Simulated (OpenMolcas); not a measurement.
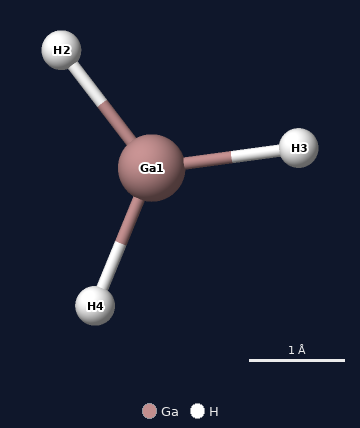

Fig. 1: The structure as given in the input (ball-and-stick view, seen on its broad side; atoms are numbered from 1 in the order of the input). Sticks mark near contacts. Bond lengths as drawn: Ga–H 1.57 Å.

Energy and gradient calculation of GaH3

The run: energy and gradient calculation of GaH3, SMILES [GaH3]. Method and program: B3LYP/6-31G*, RKS (OpenMolcas 26.06).

The geometry comes from this level: PBE0-D4/def2-TZVP.

### The program's output
```
--- Start Module: gateway ---

                                              &GATEWAY

                       available to each process: 1.9 GB of memory, 1 thread

 Basis Set     1 Label: GA.6-31GS
 Basis set is read from library:.
 basistype.tbl is not found

 Basis Set     2 Label: H.6-31GS
 Basis set is read from library:.
 basistype.tbl is not found

++    Symmetry information:
      ---------------------

                    Character Table for C1

                             E
                    a        1  x, y, xy, Rz, z, xz, Ry, yz, Rx, I
--

++    Basis set information:
      ----------------------

      Basis set label: GA.6-31GS.........

      Electronic valence basis set:
      ------------------
      Associated Effective Charge  31.000000 au
      Associated Actual Charge     31.000000 au
      Nuclear Model: Point charge

      Shell  nPrim  nBasis  Cartesian Spherical Contaminant
         s      22       5        X
         p      16       4        X
         d       5       3        X

      Basis set label: H.6-31GS.........

      Electronic valence basis set:
      ------------------
      Associated Effective Charge   1.000000 au
      Associated Actual Charge      1.000000 au
      Nuclear Model: Point charge

      Shell  nPrim  nBasis  Cartesian Spherical Contaminant
         s       4       2        X
--

++    Molecular structure info:
      -------------------------

                    ************************************************
                    **** Cartesian Coordinates / bohr, angstrom ****
                    ************************************************

     Center  Label                x              y              z                     x              y              z
        1      GA1              0.025322      -0.028157      -0.008693              0.013400      -0.014900      -0.004600
        2      H2               2.366693       0.649688       1.677510              1.252400       0.343800       0.887700
        3      H3              -1.043318      -2.792637      -0.018330             -0.552100      -1.477800      -0.009700
        4      H4              -1.244196       2.057345      -1.688848             -0.658400       1.088700      -0.893700

                    ***************************************
                    *    InterNuclear Distances / bohr    *
                    ***************************************

               1 GA1           2 H2            3 H3            4 H4
    1 GA1      0.000000
    2 H2       2.963911        0.000000
    3 H3       2.963855        5.133581        0.000000
    4 H4       2.963767        5.133457        5.133547        0.000000

                    *******************************************
                    *    InterNuclear Distances / angstrom    *
                    *******************************************

               1 GA1           2 H2            3 H3            4 H4
    1 GA1      0.000000
    2 H2       1.568434        0.000000
    3 H3       1.568404        2.716574        0.000000
    4 H4       1.568358        2.716509        2.716556        0.000000

                    **************************************
                    *    Valence Bond Angles / degree    *
                    **************************************
                          Atom centers                 Phi
                      2 H2       1 GA1      3 H3       120.00
                      2 H2       1 GA1      4 H4       120.00
                      3 H3       1 GA1      4 H4       120.00
--

            Nuclear Potential Energy             31.96255840 au

--- Stop Module: gateway /rc=_RC_ALL_IS_WELL_ ---

--- Start Module: seward ---

                                              &SEWARD

                       available to each process: 1.9 GB of memory, 1 thread

               SEWARD will generate:
                  Multipole Moment integrals up to order  2
                  Kinetic Energy integrals
                  Nuclear Attraction integrals (point charge)
                  One-Electron Hamiltonian integrals
                  Velocity integrals
                  Orbital angular momentum around (  0.0254  -0.0282  -0.0087 )
                  Velocity quadrupole around (  0.0254  -0.0282  -0.0087 )
                  Two-Electron Repulsion integrals

                   Integrals are discarded if absolute value <: 1.00E-14
                   Integral cutoff threshold is set to       <: 1.00E-16

            Nuclear Potential Energy             31.96255840 au

      Basis set specifications :
      Symmetry species         a
      Basis functions           41

--- Stop Module: seward /rc=_RC_ALL_IS_WELL_ ---
--- Module seward spent 1 second ---

--- Start Module: scf ---

                                                &SCF

                       available to each process: 1.9 GB of memory, 1 thread

 ###############################################################################
 ###     Minimized-density-differences option turned off!                    ###
 ###############################################################################
++    Input section:
      --------------

      Header of the integral files:

      Cartesian coordinates in angstrom:
      -----------------------------------------------------
      No.  Label        X            Y            Z
      -----------------------------------------------------
       1   GA1        0.01340000  -0.01490000  -0.00460000
       2   H2         1.25240000   0.34380000   0.88770000
       3   H3        -0.55210000  -1.47780000  -0.00970000
       4   H4        -0.65840000   1.08870000  -0.89370000
      -----------------------------------------------------
      Nuclear repulsion energy =   31.96255840
--

++    Orbital specifications:
      -----------------------

      Symmetry species               1
                                     a
      Frozen orbitals                0
      Occupied orbitals             17
      Secondary orbitals            24
      Deleted orbitals               0
      Total number of orbitals      41
      Number of basis functions     41
--

      Molecular charge                           0.000

      Numerical integration parameters
      --------------------------------
      Radial quadrature type:                         MHL
      Size of radial grid:                            99
      Lebedev angular grid:                           41
      Angular grid pruned with the crowding factor:  1.00E+10
                                 and fading factor:  1.00E+01
      Screening threshold for integral computation:   1.00E-11
      Radial quadrature accuracy:                     1.00E-25
      Maximum batch size:                             128
      AO values are stored on disk
      The same grid will be used for all iterations.

      DFT functional specifications
      -----------------------------
      Using Libxc version: 6.2.2
      Please cite the following reference:
      S. Lehtola, C. Steigemann, M. J.T. Oliveira, and M. A.L. Marques.,  SoftwareX 7, 1–5 (2018) doi:10.1016/j.softx.2017.11.002

      * B3LYP

++    Optimization specifications:
      ----------------------------

      SCF Algorithm: Conventional
      D(i)-D(i-1) density differences are used
      Number of density matrices in core                 5
      Maximum number of NDDO SCF iterations            400
      Maximum number of HF SCF iterations              400
      Threshold for SCF energy change             1.00E-10
      Threshold for density matrix                1.00E-07
      Threshold for Fock matrix                   1.00E-07
      Threshold for linear dependence             1.00E-09
      Threshold at which DIIS is turned on        1.50E-01
      Maximum depth in the DIIS procedure                5
      Maximum depth in the BFGS Hessian update          30
      Threshold at which QNR/C2DIIS is turned on  7.50E-02
      Threshold for Norm(delta) (QNR/C2DIIS)      1.00E-05
      All orbitals punched on: SCFORB
--

      Input vectors read from INPORB
      Orbital file label: *Guess orbitals

++ Convergence information
                                   B3LYP      iterations: Energy and convergence statistics

Iter     Tot. B3LYP      One-elec.       Two-elec.     Energy      Max Dij or  Max Fij      DNorm      TNorm      AccCon     Time
         Energy          Energy          Energy        Change      Delta Norm                                                in Sec.

 The total and one-electron energies are shifted by a value of      1000. a.u.

   1  -926.216111856 -1806.448865376   848.270195116   0.00E+00    2.44E-01*   6.38E-01*    8.82E+00   4.31E+02   None         1.
   2  -926.387462986 -1811.457402715   853.107381326  -1.71E-01*   1.32E-01*   3.46E-02*    2.12E+00   4.32E+02   EDIIS        0.
   3  -926.390795833 -1806.227499183   847.874144946  -3.33E-03*   4.69E-02*   1.36E-02*    6.98E-01   4.31E+02   c2DIIS       0.
   4  -926.396912922 -1808.963848309   850.604376983  -6.12E-03*   1.66E-02*   5.12E-03*    2.66E-01   4.31E+02   QNRc2DIIS    0.
   5  -926.397106160 -1809.200080486   850.840415922  -1.93E-04*   5.24E-03*   2.34E-03*    1.10E-01   4.32E+02   QNRc2DIIS    0.
   6  -926.397152235 -1809.069109208   850.709398569  -4.61E-05*   3.17E-04*   5.98E-04*    3.43E-02   4.32E+02   QNRc2DIIS    0.
   7  -926.397153112 -1809.103324622   850.743613106  -8.77E-07*   1.25E-05*   7.27E-06*    1.07E-03   4.32E+02   QNRc2DIIS    0.
   8  -926.397153112 -1809.103106987   850.743395471  -2.81E-10*   1.51E-06    6.93E-07*    8.74E-05   4.32E+02   QNRc2DIIS    0.
   9  -926.397153112 -1809.103098737   850.743387221  -2.27E-12    4.27E-07    9.48E-08     8.83E-06   4.32E+02   QNRc2DIIS    0.

       Convergence after   9 Iterations
--

 *****************************************************************************************************************************
 *                                             SCF/KS-DFT Program, Final results                                             *
 *                                                       Final Results                                                       *
 *****************************************************************************************************************************

::    Total KS-DFT energy                           -1926.3971531122
      One-electron energy                           -2809.1030987366
      Two-electron energy                             850.7433872208
      Nuclear repulsion energy                         31.9625584036
      Kinetic energy (interpolated)                  1922.2452986650
      Virial theorem                                    1.0021598983
      Total spin, S(S+1)                                0.0000000000
      Total spin, S                                     0.0000000000
      Max non-diagonal density matrix element           0.0000004303
      Max non-diagonal Fock matrix element              0.0000000227

      All orbitals with orbital energies smaller than  E(LUMO)+0.5 are printed

++    Molecular orbitals:
      -------------------

      Title: RKS-DFT orbitals

      Molecular orbitals for symmetry species 1: a

      Basis set list:
        1 GA1    1s                 10 GA1    2py                19 GA1    d200               28 GA1    d020               37 H2     1s
        2 GA1    1s                 11 GA1    2py                20 GA1    d200               29 GA1    d020               38 H3     1s
        3 GA1    1s                 12 GA1    2py                21 GA1    d110               30 GA1    d011               39 H3     1s
        4 GA1    1s                 13 GA1    2py                22 GA1    d110               31 GA1    d011               40 H4     1s
        5 GA1    1s                 14 GA1    2pz                23 GA1    d110               32 GA1    d011               41 H4     1s
        6 GA1    2px                15 GA1    2pz                24 GA1    d101               33 GA1    d002
        7 GA1    2px                16 GA1    2pz                25 GA1    d101               34 GA1    d002
        8 GA1    2px                17 GA1    2pz                26 GA1    d101               35 GA1    d002
        9 GA1    2px                18 GA1    d200               27 GA1    d020               36 H2     1s

  Index Energy  Occupation Coefficients ...

    1 -372.5754    2.0000          1 GA1    1s     ( 0.996),

    2  -45.9607    2.0000          2 GA1    1s     ( 1.032),

    3  -40.7184    2.0000          6 GA1    2px    (-0.610),    14 GA1    2pz    ( 0.752),

    4  -40.7141    2.0000          6 GA1    2px    ( 0.772),    14 GA1    2pz    ( 0.630),

    5  -40.7141    2.0000         10 GA1    2py    ( 0.969),

    6   -5.5246    2.0000          3 GA1    1s     ( 1.069),

    7   -3.8134    2.0000          7 GA1    2px    (-0.653),    15 GA1    2pz    ( 0.806),

    8   -3.8020    2.0000         11 GA1    2py    (-0.882),    15 GA1    2pz    ( 0.519),

    9   -3.8020    2.0000          7 GA1    2px    (-0.788),    11 GA1    2py    (-0.546),    15 GA1    2pz    (-0.469),

   10   -0.8452    2.0000         24 GA1    d101   ( 0.594),    25 GA1    d101   ( 0.318),

   11   -0.8397    2.0000         21 GA1    d110   (-0.412),    30 GA1    d011   ( 0.519),    31 GA1    d011   ( 0.277),

   12   -0.8397    2.0000         18 GA1    d200   (-0.352),    19 GA1    d200   (-0.188),    33 GA1    d002   ( 0.358),    34 GA1    d002   ( 0.191),

   13   -0.8347    2.0000         21 GA1    d110   ( 0.333),    24 GA1    d101   ( 0.237),    27 GA1    d020   (-0.240),    30 GA1    d011   ( 0.420),
                                  31 GA1    d011   ( 0.224),

   14   -0.8347    2.0000         21 GA1    d110   ( 0.462),    22 GA1    d110   ( 0.246),    24 GA1    d101   (-0.303),    27 GA1    d020   ( 0.254),

   15   -0.4621    2.0000          4 GA1    1s     (-0.792),

   16   -0.3089    2.0000         12 GA1    2py    ( 0.418),    38 H3     1s     (-0.233),    39 H3     1s     (-0.224),    40 H4     1s     ( 0.249),
                                  41 H4     1s     ( 0.239),

   17   -0.3089    2.0000          8 GA1    2px    (-0.353),    16 GA1    2pz    (-0.247),    36 H2     1s     (-0.278),    37 H2     1s     (-0.267),

   18   -0.0773    0.0000          8 GA1    2px    (-0.408),     9 GA1    2px    (-0.274),    16 GA1    2pz    ( 0.503),    17 GA1    2pz    ( 0.338),

   19    0.0463    0.0000          4 GA1    1s     ( 0.998),     5 GA1    1s     ( 0.782),

   20    0.0714    0.0000          5 GA1    1s     (-1.847),

   21    0.0714    0.0000          9 GA1    2px    ( 1.032),    17 GA1    2pz    ( 0.818),    37 H2     1s     (-0.842),

   22    0.0714    0.0000         13 GA1    2py    (-1.302),

   23    0.1438    0.0000          8 GA1    2px    ( 0.745),     9 GA1    2px    (-0.776),    16 GA1    2pz    (-0.919),    17 GA1    2pz    ( 0.957),

   24    0.1660    0.0000          8 GA1    2px    ( 1.202),    16 GA1    2pz    ( 0.821),    37 H2     1s     (-0.799),

   25    0.1660    0.0000         12 GA1    2py    (-1.410),    41 H4     1s     ( 0.732),

   26    0.3972    0.0000         23 GA1    d110   (-0.608),    32 GA1    d011   ( 0.631),

   27    0.3972    0.0000         20 GA1    d200   (-0.495),    26 GA1    d101   ( 0.268),    32 GA1    d011   ( 0.363),    35 GA1    d002   ( 0.423),

--

++    Molecular charges:
      ------------------

      Mulliken charges per centre and basis function type
      ---------------------------------------------------

                GA1     H2      H3      H4
      1s       7.4226  0.9787  0.9787  0.9787
      2px      4.5224  0.0000  0.0000  0.0000
      2pz      4.3594  0.0000  0.0000  0.0000
      2py      4.7898  0.0000  0.0000  0.0000
      d200     1.3011  0.0000  0.0000  0.0000
      d110     2.0257  0.0000  0.0000  0.0000
      d101     2.0147  0.0000  0.0000  0.0000
      d020     1.3144  0.0000  0.0000  0.0000
      d011     2.0180  0.0000  0.0000  0.0000
      d002     1.2958  0.0000  0.0000  0.0000
      Total   31.0638  0.9787  0.9787  0.9787

      N-E     -0.0638  0.0213  0.0213  0.0213

      Total electronic charge=   34.000000

      Total            charge=   -0.000000
--

++    Molecular properties:
      ---------------------

      Charge (e):
                      =   -0.0000
      Dipole Moment (debye):
      Origin of the operator (angstrom)=    0.0134   -0.0149   -0.0046
                   X= -1.7831E-03               Y=  6.2286E-04               Z=  1.8762E-03           Total=  2.6622E-03
      Quadrupole Moment (debye*angstrom):
      Origin of the operator (angstrom)=    0.0134   -0.0149   -0.0046
                  XX= -1.9166E+01              XY= -6.7346E-01              XZ= -2.1664E+00              YY= -2.0665E+01
                  YZ=  8.3018E-01              ZZ= -1.8252E+01
      In traceless form (debye*angstrom)
                  XX=  2.9257E-01              XY= -1.0102E+00              XZ= -3.2496E+00              YY= -1.9559E+00
                  YZ=  1.2453E+00              ZZ=  1.6633E+00
--

--- Stop Module: scf /rc=_RC_ALL_IS_WELL_ ---
--- Module scf spent 4 seconds ---

--- Start Module: alaska ---

                                              &ALASKA

                       available to each process: 1.9 GB of memory, 1 thread

                     Threshold for contributions to the gradient: 1.000E-07

                    ********************************************
                    * Symmetry Adapted Cartesian Displacements *
                    ********************************************

           Irreducible representation : a
           Basis function(s) of irrep: x, y, xy, Rz, z, xz, Ry, yz, Rx, I

 Basis Label        Type   Center Phase
   1   GA1          x         1     1
   2   GA1          y         1     1
   3   GA1          z         1     1
   4   H2           x         2     1
   5   H2           y         2     1
   6   H2           z         2     1
   7   H3           x         3     1
   8   H3           y         3     1
   9   H3           z         3     1
  10   H4           x         4     1
  11   H4           y         4     1
  12   H4           z         4     1

                     No automatic utilization of translational and rotational invariance of the energy is employed.

 Rotational correction to the DFT gradient is turned off due to close-to-degeneracy problems!

 DFT contribution computed for a moving grid.

 Conventional ERI gradients!

 **************************************************
 *              Molecular gradients               *
 **************************************************

  Irreducible representation: a
 ------------------------------------------------------------------------------------------
                              X                       Y                       Z
 ------------------------------------------------------------------------------------------
  GA1              -6.79438073875223E-05    3.51577074616141E-05    5.43065963620436E-05
  H2               -1.53750190691859E-03   -4.57247041799613E-04   -1.14515118358050E-03
  H3                7.34327264838353E-04    1.83107190098930E-03   -1.34953690414906E-05
  H4                8.71118449465857E-04   -1.40898256664990E-03    1.10433995625758E-03
 ------------------------------------------------------------------------------------------

--- Stop Module: alaska /rc=_RC_ALL_IS_WELL_ ---
--- Module alaska spent 2 seconds ---

.##################.
.# Happy landing! #.
.##################.

    Timing: Wall=7.94 User=6.87 System=0.99
```

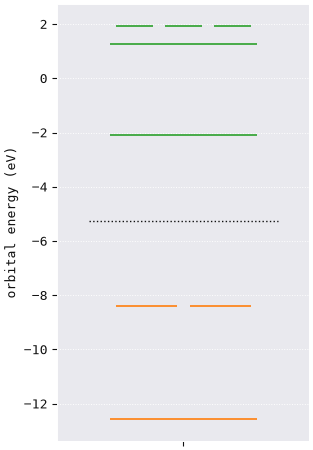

Fig. 2: Orbital energies near the frontier; the dotted line parts filled from empty levels, and levels within 0.02 eV of each other stand side by side. Highest filled −8.41 eV, lowest empty −2.10 eV, 6.31 eV apart.

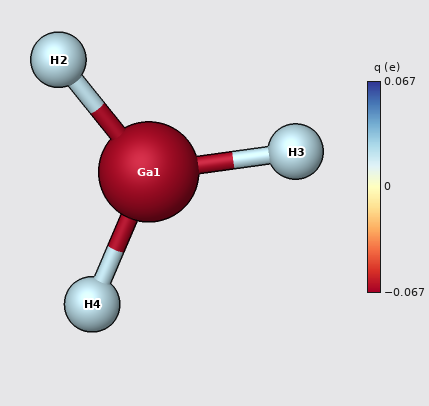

Fig. 3: Mulliken charges, as the colour of each atom (ball-and-stick view, seen at a tilt; atoms are numbered from 1 in the order of the input). By element: Ga −0.06 and H +0.02 e.

This output came from the following input.

### Input
```
* GaH3 Kohn-Sham DFT

&GATEWAY
  BASLIB=$CurrDir
  COORD
  4
  angstrom
  Ga       0.013400      -0.014900      -0.004600
  H        1.252400       0.343800       0.887700
  H       -0.552100      -1.477800      -0.009700
  H       -0.658400       1.088700      -0.893700
  BASIS=6-31Gs
  GROUP=NoSym

&SEWARD
  GRIDINPUT
  Grid=UltraFine
  End of Grid

&SCF
  KSDFT=B3LYP
  THRESHOLDS=1e-10 1e-07 1e-07 1e-05
  PRORBITALS=1 2

&ALASKA
```

Launch command:
```bash
export MOLCAS_MEM=1860
pymolcas run.inp > run.log
```

### Key numbers

| quantity | value |
| --- | --- |
| outcome | converged |
| total energy | −1926.397153 hartree |
| basis functions | 41 |
| largest force | 0.102 eV/Å |
| HOMO | −8.41 eV |
| LUMO | −2.10 eV |
| dipole moment | 0.00 debye |
| hardware | 1 thread of Intel Xeon @ 2.50GHz (Skylake/Cascade Lake), 160 GiB of memory available, shared host |
| wall time | 8.4 s |
| peak memory | 0.38 GiB |
